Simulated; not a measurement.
Run report: CuF$_{2}$, geometry relaxation (part 1 of 4)

System: CuF$_{2}$ (6 atoms in the cell).
Method: DFT PBE, spin-orbit coupling, plane waves, PAW.

The structure derives from an entry of the Crystallography Open Database. Figures and captions count atoms from 1; the log counts them from 0 in places.

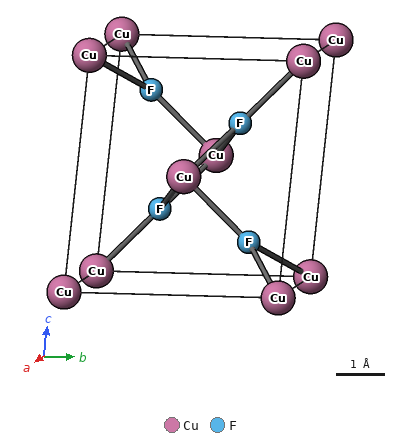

**Figure 1.** The starting structure (ball-and-stick view of the cell of the calculation, seen slightly off an axis). An atom can appear more than once, as a periodic image. Near neighbours in the periodic cell (some may lie outside the picture): Cu has 6 F at 1.94 to 2.39 Å; F has 3 Cu at 1.94 to 2.39 Å.

Key numbers:

```csv
quantity,value
outcome,converged
space group (tolerance 0.01 Å),P2₁/c (14)
electrons treated,66
free energy,−16482.5430 eV
Fermi energy,5.515 eV
gap on the k-point mesh,0.48 eV
net moment of the cell,0.16 μB
integrated absolute moment,1.62 μB
pressure,1.35 GPa
final volume,72.93 Å³
largest force (length of the vector) at the end,0.011 eV/Å
final cell,"a = 3.425 Å, b = 4.590 Å, c = 5.347 Å, α = 90.00°, β = 119.82°, γ = 90.00°"
hardware,"4 threads of Arm Neoverse V2, 24 GiB of memory available, shared host"
wall time,13 min (CPU time 53 min)
peak memory,4 GiB
```

The electronic state found may not be the lowest one. Semilocal DFT without U tends to delocalise the d electrons of such compounds and to underestimate the gap.

Input:
```yaml
crystal:
  lattice:
    - [3.3958744275, 0.0, 0.0659846274]
    - [0.0, 4.5975371179, 0.0]
    - [-2.7516400002, 0.0, 4.6180501881]
  atoms:
    - { symbol: Cu, position: [0.0, 0.0, 0.0], spin: 1.0, spin_axis: [0.0, 0.0, 1.0] }
    - { symbol: Cu, position: [0.0, 0.5, 0.5], spin: 1.0, spin_axis: [0.0, 0.0, 1.0] }
    - { symbol: F, position: [0.2538578662, 0.2996046917, 0.2922120419] }
    - { symbol: F, position: [0.7461421338, 0.7996046917, 0.2077879581] }
    - { symbol: F, position: [0.7461421338, 0.7003953083, 0.7077879581] }
    - { symbol: F, position: [0.2538578662, 0.2003953083, 0.7922120419] }
basis:
  ecutwfc: 420
  ecutrho_ratio: 4
kpoints:
  mp_grid: { grid: [10, 6, 6] }
hamiltonian:
  xc: pbe
scf:
  occupations: { method: gaussian, width: 0.05 }
output:
  forces: true
  stress: true
  eigenvalues: true
  populations: true
magnetization:
  noncollinear: true
  spin_orbit: true
relax:
  f_tol: 0.02
  max_steps: 40
  cell: { stress_tol: 0.2, fix: [volume] }
```

Command:
```bash
dft run input.yaml --threads 4 --pin off --max-ram 7168MiB --backend cpu --events-out ev --progress --plain --runs-dir out
```

Log:
```
Engine: dft, aarch64-unknown-linux-gnu
Pseudopotentials: kind: paw_fr
Pseudopotential: Cu, paw_fr, valence charge 19, recommended cutoff 420 eV (normal), Cu.paw#standard-fr
Pseudopotential: F, paw_fr, valence charge 7, recommended cutoff 420 eV (normal), F.paw#standard-fr
Functional definition: PBE
  parameter kappa = 0.804
  parameter beta = 0.06672455060314922
  exchange = pbe_x(kappa = kappa, mu = beta*pi^2/3)
  correlation = pbe_c(beta = beta)
Crystal: 6 atoms, lattice volume = 72.935 Å³
Basis set: ecut = 420 eV, 1429 PW (Γ), exchange–correlation on 48×64×72 points (8 copies of the dense FFT grid, shifted against one another)
Bands: 80, of which v1, the nominal top of the filled ones, is band 66 counted from 1 (65 counted from 0)
Symmetry: 2 space group operations + 2 with time reversal
Magnetic group: BNS 14.79 (UNI 86), of the structure as read, at distance tolerance 4.2e-5 Å
k-points: 128 of 360 (time reversal used)
Projection manifold: j_resolved (fully-relativistic pseudo-atomic orbitals)
Non-local potential: Cu, projectors of the file, l = 0: 3, l = 1: 4, l = 2: 6, l = 3: 2
Non-local potential: F, projectors of the file, l = 0: 2, l = 1: 4, l = 2: 2
PAW form: soft (Blöchl's): semilocal exchange-correlation on the pseudo side does not see the compensation charge
PAW one-centre angular grid: Cu, 590 points (default); XC on 64 Gauss nodes
PAW one-centre angular grid: F, 110 points (default); XC on 64 Gauss nodes
Initial density: superposition of atomic densities (chi_scale 0.1, normalization cell, long waves kept (reshape's long-wave potential 0.01 eV rms))
Starting moments: Σ|m| = 2 μB on 2 of 6 sites
Initial wavefunctions: pseudopotential atomic-orbital guess
Functional: x = pbe(κ = 0.804, μ = 0.2195149727645171), c = pbe(β = 0.06672455060314922)
```
